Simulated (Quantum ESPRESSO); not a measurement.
# Monolayer CdCl2: surface electronic structure, part 3 of 8

Aim: the bands that angle-resolved photoemission would see on monolayer CdCl2, and the vacuum level. Spin–orbit coupling is left out of the bands unless a step names it.

Quantum ESPRESSO 7.5; DFT, PBEsol, plane waves, ultrasoft GBRV pseudopotentials, scalar-relativistic.

So far, gap on the k-mesh (eV): step 2 (the crystal that the slab is cut from) 2.90.

## 4. Self-consistent run

The self-consistent run comes first.

File scf.in:

```
&control
  calculation = 'scf'
  prefix = 'pes'
  outdir = './tmp'
  pseudo_dir = './pp'
  tprnfor = .true.
/
&system
  ibrav = 0
  nat = 3
  ntyp = 2
  ecutwfc = 40.0
  ecutrho = 200.0
  occupations = 'smearing'
  nbnd = 21
  smearing = 'fd'
  degauss = 0.00147
/
&electrons
  conv_thr = 1.8e-08
  mixing_beta = 0.3
  electron_maxstep = 120
  mixing_mode = 'local-TF'
/
ATOMIC_SPECIES
Cl 35.4500 cl_pbesol_v1.4.uspp.F.UPF
Cd 112.4140 cd_pbesol_v1.uspp.F.UPF
CELL_PARAMETERS angstrom
 3.887170260 0.000000000 0.000000000
 -0.000000000 3.887170260 0.000000000
 0.000000000 0.000000000 17.874857450
ATOMIC_POSITIONS crystal
Cl 0.500000000 0.000000000 0.584637160
Cd 0.500000000 0.500000000 0.500000000
Cl 0.000000000 0.500000000 0.415362840
K_POINTS automatic
8 8 1 0 0 0
```

Started as:

```console
$ OMP_NUM_THREADS=1 mpirun -n 4 pw.x -nk 4 -in scf.in > scf.out
```

The program printed:

```text
[banner, memory and clock lines left out]
Program PWSCF v.7.5 starts

          URL

     Message from routine setup:
     using ibrav=0 with symmetry is DISCOURAGED, use correct ibrav instead

     G-vector sticks info

     bravais-lattice index     =            0
     lattice parameter (alat)  =       7.3457  a.u.
     unit-cell volume          =    1822.6627 (a.u.)^3
     number of atoms/cell      =            3
     number of atomic types    =            2
     number of electrons       =        26.00
     number of Kohn-Sham states=           21
     kinetic-energy cutoff     =      40.0000  Ry
     charge density cutoff     =     200.0000  Ry
     scf convergence threshold =      1.8E-08
     mixing beta               =       0.3000
     number of iterations used =            8  local-TF  mixing
     Exchange-correlation= SLA  PW   PSX  PSC
                           (   1   4  10   8   0   0   0)

     celldm(1)=   7.345687  celldm(2)=   0.000000  celldm(3)=   0.000000
     celldm(4)=   0.000000  celldm(5)=   0.000000  celldm(6)=   0.000000

     crystal axes: (cart. coord. in units of alat)
               a(1) = (   1.000000   0.000000   0.000000 )
               a(2) = (  -0.000000   1.000000   0.000000 )
               a(3) = (   0.000000   0.000000   4.598424 )

     reciprocal axes: (cart. coord. in units 2 pi/alat)
               b(1) = (  1.000000  0.000000 -0.000000 )
               b(2) = (  0.000000  1.000000  0.000000 )
               b(3) = (  0.000000 -0.000000  0.217466 )

     PseudoPot. # 1 for Cl read from file:
     ./pp/cl_pbesol_v1.4.uspp.F.UPF
     Pseudo is Ultrasoft + core correction, Zval =  7.0
     Generated by new atomic code, or converted to UPF format
     Using radial grid of  909 points,  6 beta functions with:
                l(1) =   0
                l(2) =   0
                l(3) =   1
                l(4) =   1
                l(5) =   2
                l(6) =   2
     Q(r) pseudized with  8 coefficients,  rinner =    1.300   1.300   1.300
                                                       1.300   1.300

     PseudoPot. # 2 for Cd read from file:
     ./pp/cd_pbesol_v1.uspp.F.UPF
     Pseudo is Ultrasoft + core correction, Zval = 12.0
     Generated by new atomic code, or converted to UPF format
     Using radial grid of  889 points,  6 beta functions with:
                l(1) =   0
                l(2) =   0
                l(3) =   1
                l(4) =   1
                l(5) =   2
                l(6) =   2
     Q(r) pseudized with  6 coefficients,  rinner =    1.000   1.000   1.000
                                                       1.000   1.000

     atomic species   valence    mass     pseudopotential
     Cl                7.00    35.45000     Cl( 1.00)
     Cd               12.00   112.41400     Cd( 1.00)

      8 Sym. Ops. (no inversion) found

   Cartesian axes

     site n.     atom                  positions (alat units)
         1        Cl     tau(   1) = (   0.5000000   0.0000000   2.6884096  )
         2        Cd     tau(   2) = (   0.5000000   0.5000000   2.2992121  )
         3        Cl     tau(   3) = (   0.0000000   0.5000000   1.9100145  )

     number of k points=    15  Fermi-Dirac smearing, width (Ry)=  0.0015
                       cart. coord. in units 2pi/alat
        k(    1) = (   0.0000000   0.0000000   0.0000000), wk =   0.0312500
        k(    2) = (   0.0000000   0.1250000   0.0000000), wk =   0.1250000
        k(    3) = (   0.0000000   0.2500000   0.0000000), wk =   0.1250000
        k(    4) = (   0.0000000   0.3750000   0.0000000), wk =   0.1250000
        k(    5) = (   0.0000000  -0.5000000   0.0000000), wk =   0.0625000
        k(    6) = (   0.1250000   0.1250000   0.0000000), wk =   0.1250000
        k(    7) = (   0.1250000   0.2500000   0.0000000), wk =   0.2500000
        k(    8) = (   0.1250000   0.3750000   0.0000000), wk =   0.2500000
        k(    9) = (   0.1250000  -0.5000000   0.0000000), wk =   0.1250000
        k(   10) = (   0.2500000   0.2500000   0.0000000), wk =   0.1250000
        k(   11) = (   0.2500000   0.3750000   0.0000000), wk =   0.2500000
        k(   12) = (   0.2500000  -0.5000000   0.0000000), wk =   0.1250000
        k(   13) = (   0.3750000   0.3750000   0.0000000), wk =   0.1250000
        k(   14) = (   0.3750000  -0.5000000   0.0000000), wk =   0.1250000
        k(   15) = (  -0.5000000  -0.5000000   0.0000000), wk =   0.0312500

     Dense  grid:    87197 G-vectors     FFT dimensions: (  36,  36, 160)

     Smooth grid:    62289 G-vectors     FFT dimensions: (  30,  30, 144)

     Check: negative core charge=   -0.000001

     Initial potential from superposition of free atoms

     starting charge      25.4999, renormalised to      26.0000

     negative rho (up, down):  5.105E-02 0.000E+00
     Starting wfcs are   17 randomized atomic wfcs +    4 random wfcs

     per-process dynamical memory:    66.0 Mb

     Self-consistent Calculation

     iteration #  1     ecut=    40.00 Ry     beta= 0.30
     Davidson diagonalization with overlap
     ethr =  1.00E-02,  avg # of iterations =  8.3

     Threshold (ethr) on eigenvalues was too large:
     Diagonalizing with lowered threshold

     Davidson diagonalization with overlap
     ethr =  1.73E-04,  avg # of iterations =  5.9

     negative rho (up, down):  5.057E-02 0.000E+00

     total energy              =    -181.11805770 Ry
     estimated scf accuracy    <       0.04603807 Ry

     iteration #  2     ecut=    40.00 Ry     beta= 0.30
     Davidson diagonalization with overlap
     ethr =  1.77E-04,  avg # of iterations =  1.0

     negative rho (up, down):  4.940E-02 0.000E+00

     total energy              =    -181.10475164 Ry
     estimated scf accuracy    <       0.02927095 Ry

     iteration #  3     ecut=    40.00 Ry     beta= 0.30
     Davidson diagonalization with overlap
     ethr =  1.13E-04,  avg # of iterations =  2.0

     negative rho (up, down):  4.954E-02 0.000E+00

     total energy              =    -181.10910803 Ry
     estimated scf accuracy    <       0.00125311 Ry

     iteration #  4     ecut=    40.00 Ry     beta= 0.30
     Davidson diagonalization with overlap
     ethr =  4.82E-06,  avg # of iterations =  8.4

     negative rho (up, down):  5.095E-02 0.000E+00

     total energy              =    -181.10893280 Ry
     estimated scf accuracy    <       0.00068022 Ry

     iteration #  5     ecut=    40.00 Ry     beta= 0.30
     Davidson diagonalization with overlap
     ethr =  2.62E-06,  avg # of iterations =  2.7

     negative rho (up, down):  5.098E-02 0.000E+00

     total energy              =    -181.10902720 Ry
     estimated scf accuracy    <       0.00010641 Ry

     iteration #  6     ecut=    40.00 Ry     beta= 0.30
     Davidson diagonalization with overlap
     ethr =  4.09E-07,  avg # of iterations =  4.5

     negative rho (up, down):  5.131E-02 0.000E+00

     total energy              =    -181.10903289 Ry
     estimated scf accuracy    <       0.00005495 Ry

     iteration #  7     ecut=    40.00 Ry     beta= 0.30
     Davidson diagonalization with overlap
     ethr =  2.11E-07,  avg # of iterations =  2.5

     negative rho (up, down):  5.136E-02 0.000E+00

     total energy              =    -181.10904210 Ry
     estimated scf accuracy    <       0.00001562 Ry

     iteration #  8     ecut=    40.00 Ry     beta= 0.30
     Davidson diagonalization with overlap
     ethr =  6.01E-08,  avg # of iterations =  1.0

     negative rho (up, down):  5.016E-02 0.000E+00

     total energy              =    -181.10902594 Ry
     estimated scf accuracy    <       0.00001156 Ry

     iteration #  9     ecut=    40.00 Ry     beta= 0.30
     Davidson diagonalization with overlap
     ethr =  4.45E-08,  avg # of iterations =  4.7

     negative rho (up, down):  5.009E-02 0.000E+00

     total energy              =    -181.10902988 Ry
     estimated scf accuracy    <       0.00000586 Ry

     iteration # 10     ecut=    40.00 Ry     beta= 0.30
     Davidson diagonalization with overlap
     ethr =  2.25E-08,  avg # of iterations =  1.0

     negative rho (up, down):  4.953E-02 0.000E+00

     total energy              =    -181.10902584 Ry
     estimated scf accuracy    <       0.00000485 Ry

     iteration # 11     ecut=    40.00 Ry     beta= 0.30
     Davidson diagonalization with overlap
     ethr =  1.87E-08,  avg # of iterations =  2.8

     negative rho (up, down):  4.953E-02 0.000E+00

     total energy              =    -181.10902749 Ry
     estimated scf accuracy    <       0.00000069 Ry

     iteration # 12     ecut=    40.00 Ry     beta= 0.30
     Davidson diagonalization with overlap
     ethr =  2.67E-09,  avg # of iterations =  1.9

     negative rho (up, down):  4.950E-02 0.000E+00

     total energy              =    -181.10902719 Ry
     estimated scf accuracy    <       0.00000064 Ry

     iteration # 13     ecut=    40.00 Ry     beta= 0.30
     Davidson diagonalization with overlap
     ethr =  2.45E-09,  avg # of iterations =  2.0

     negative rho (up, down):  4.946E-02 0.000E+00

     End of self-consistent calculation

          k = 0.0000 0.0000 0.0000 (  7853 PWs)   bands (ev):

   -18.2184 -17.9948 -11.3941 -11.3941 -11.1846 -11.1292 -10.8823  -7.4006
    -5.8274  -5.8274  -5.3268  -4.8663  -4.8663  -1.1892   1.1221   2.5341
     2.8146   3.5352   4.2527   4.6969   5.0248

          k = 0.0000 0.1250 0.0000 (  7825 PWs)   bands (ev):

   -18.1933 -17.9871 -11.3902 -11.3844 -11.1401 -11.1012 -10.8987  -7.4536
    -6.0853  -5.7763  -5.3494  -5.0375  -4.8709  -0.9411   1.4663   2.6636
     2.8960   3.5363   4.0639   4.7505   5.0201

          k = 0.0000 0.2500 0.0000 (  7811 PWs)   bands (ev):

   -18.1292 -17.9715 -11.3806 -11.3474 -11.0562 -11.0035 -10.9377  -7.6943
    -6.5205  -5.6460  -5.5153  -5.2719  -4.8883  -0.4563   2.2365   2.7001
     3.1446   3.6348   4.1676   4.9712   5.2027

          k = 0.0000 0.3750 0.0000 (  7755 PWs)   bands (ev):

   -18.0542 -17.9657 -11.3708 -11.2998 -10.9760 -10.9570 -10.8921  -8.1062
    -6.7624  -5.6774  -5.4997  -5.4292  -4.9208  -0.0855   2.3298   3.2007
     3.7740   4.1682   4.5817   4.8670   5.2656

          k = 0.0000-0.5000 0.0000 (  7734 PWs)   bands (ev):

   -18.0084 -17.9777 -11.3666 -11.2789 -10.9917 -10.8984 -10.8478  -8.3146
    -6.8369  -5.6819  -5.5336  -5.4305  -4.9425   0.0286   2.2989   3.6795
     4.3415   4.3815   4.8085   4.9747   5.0398

          k = 0.1250 0.1250 0.0000 (  7803 PWs)   bands (ev):

   -18.1690 -17.9790 -11.3838 -11.3684 -11.0986 -11.0808 -10.9158  -7.4922
    -6.0960  -5.9699  -5.3837  -5.0535  -5.0203  -0.6910   1.8030   2.7911
     2.9834   3.5221   4.1389   4.3429   5.2021

          k = 0.1250 0.2500 0.0000 (  7809 PWs)   bands (ev):

   -18.1071 -17.9620 -11.3630 -11.3259 -11.0320 -10.9898 -10.9542  -7.6920
    -6.4861  -5.8922  -5.5510  -5.2852  -5.0422  -0.2045   2.5541   2.7598
     3.2370   3.6152   4.2499   4.5270   5.4040

          k = 0.1250 0.3750 0.0000 (  7777 PWs)   bands (ev):

   -18.0349 -17.9542 -11.3470 -11.2690 -11.0080 -10.9359 -10.8840  -8.0713
    -6.7025  -5.8442  -5.6424  -5.4528  -5.0677   0.1652   2.3973   3.3001
     3.7695   4.1757   4.4800   4.8464   5.3734

          k = 0.1250-0.5000 0.0000 (  7770 PWs)   bands (ev):

[...]
4.2291   4.3175   4.8506   5.0993   5.2224

          k = 0.2500 0.2500 0.0000 (  7782 PWs)   bands (ev):

[...]
3.3941   3.7837   4.6003   4.6433   5.6262

          k = 0.2500 0.3750 0.0000 (  7780 PWs)   bands (ev):

[...]
4.0898   4.4147   4.8805   5.2312   5.6619

          k = 0.2500-0.5000 0.0000 (  7774 PWs)   bands (ev):

   -17.9483 -17.9332 -11.2586 -11.1614 -11.0843 -10.8669 -10.8357  -8.1797
    -6.5508  -6.4022  -5.7646  -5.6045  -5.4040   0.7287   2.2433   2.6785
     4.3110   5.0724   5.1563   5.4902   5.7259

          k = 0.3750 0.3750 0.0000 (  7780 PWs)   bands (ev):

   -17.9349 -17.9032 -11.1752 -11.1357 -11.1080 -10.8680 -10.8452  -8.0767
    -6.7859  -6.2141  -6.0168  -5.6609  -5.5662   0.9369   2.1490   2.1756
     4.5297   4.8082   5.3411   6.2095   6.3975

          k = 0.3750-0.5000 0.0000 (  7750 PWs)   bands (ev):

   -17.9054 -17.9010 -11.1423 -11.1403 -11.0767 -10.8526 -10.8377  -8.1672
    -6.7732  -6.2817  -5.9756  -5.7484  -5.6614   1.0317   1.9654   2.0414
     4.5163   5.5931   5.8635   6.1171   6.3510

          k =-0.5000-0.5000 0.0000 (  7756 PWs)   bands (ev):

   -17.8876 -17.8876 -11.1625 -11.0844 -11.0320 -10.8473 -10.8473  -8.2163
    -6.8274  -6.1035  -6.1035  -5.8723  -5.7623   1.1247   1.8241   1.8241
     4.6107   6.3376   6.3828   6.3828   6.6796

     the Fermi energy is    -2.6071 ev

!    total energy              =    -181.10902737 Ry
     estimated scf accuracy    <          6.3E-09 Ry
     smearing contrib. (-TS)   =       0.00000000 Ry
     internal energy E=F+TS    =    -181.10902737 Ry

     The total energy is F=E-TS. E is the sum of the following terms:
     one-electron contribution =    -573.49888925 Ry
     hartree contribution      =     295.79926763 Ry
     xc contribution           =     -57.74337898 Ry
     ewald contribution        =     154.33397323 Ry

     convergence has been achieved in  13 iterations

     negative rho (up, down):  4.946E-02 0.000E+00

     Forces acting on atoms (cartesian axes, Ry/au):

     atom    1 type  1   force =     0.00000000    0.00000000    0.00184705
     atom    2 type  2   force =     0.00000000    0.00000000    0.00000000
     atom    3 type  1   force =     0.00000000    0.00000000   -0.00184705

     Total force =     0.002612     Total SCF correction =     0.000055

     XML data file, charge density, pseudopotentials, collected wavefunctions

                                        0.00s GPU  (     231 calls)
```

Run time: 27 s. Hardware: 4 MPI ranks of Arm Neoverse V1, shared host.

This step gave:

```
free energy : -2464.1138 eV
```

## 5. Planar potential and vacuum level

pp.x writes the bare plus Hartree potential and average.x takes its planar mean, whose flat part in the vacuum is the vacuum level.

File pp.in:

```
&inputpp
  prefix = 'pes'
  outdir = './tmp'
  filplot = 'v.dat'
  plot_num = 11
/
```

File average.in:

```
1
v.dat
1.0
400
3
3.779
```

Started as:

```console
$ OMP_NUM_THREADS=1 pp.x -in pp.in > pp.out
$ OMP_NUM_THREADS=1 average.x < average.in > average.out
```

The program printed:

```text
[banner, memory and clock lines left out]
Program POST-PROC v.7.5 starts

          URL

     ./tmp/pes.save/

     IMPORTANT: XC functional enforced from input :
     Exchange-correlation= PBESOL
                           (   1   4  10   8   0   0   0)
     Any further DFT definition will be discarded
     Please, verify this is what you really want

     G-vector sticks info

     Check: negative core charge=   -0.000001

     negative rho (up, down):  4.946E-02 0.000E+00

     Calling punch_plot, plot_num =  11
     Writing data to file  v.dat
     Message from routine chdens:
     namelist plot not found or invalid, exiting
```

It took 2.2 s on 1 MPI rank.

Numbers from this step:

```
ionisation potential, upper face                                    : 7.870 eV
upper vacuum level less the lowest empty level (Kohn–Sham affinity) : 4.192 eV
ionisation potential, lower face                                    : 7.870 eV
```

From the valence-band maximum. Planar mean, electrostatic potential against z:

```csv
z (Å),"planar mean, electrostatic potential (eV)"
0,7.87
2,7.87
4,7.87
6,7.63
8,0.517
10,-0.601
12,7.72
14,7.87
16,7.87
```

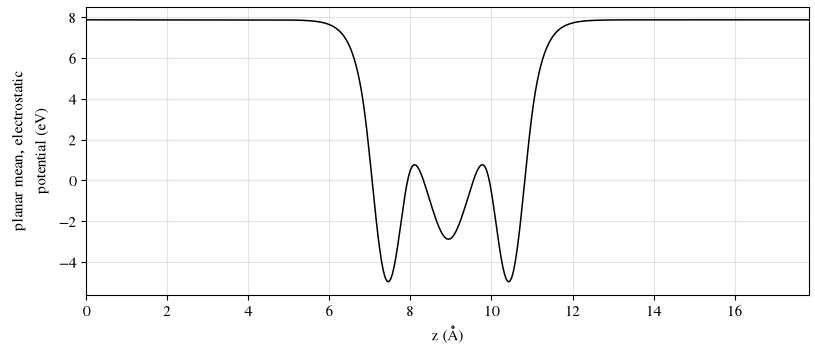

Planar mean, electrostatic potential, plotted against z.

(Continued in part 4 of 8.)

[Logs are printed without paths, hosts, clocks, repeated set-up lines and the standing remarks that a program may print on its own settings, such as how far it seeks lower states.]

[Hosts, paths, dates, database ids (printed as entryN), source tags and the programs' standing remarks are cut or masked in the printed files.]

[Maps of the electrostatic potential energy from the unnamed code leave out the sawtooth potential of an applied field or a dipole correction, so their vacuum need not be flat; work functions include it.]
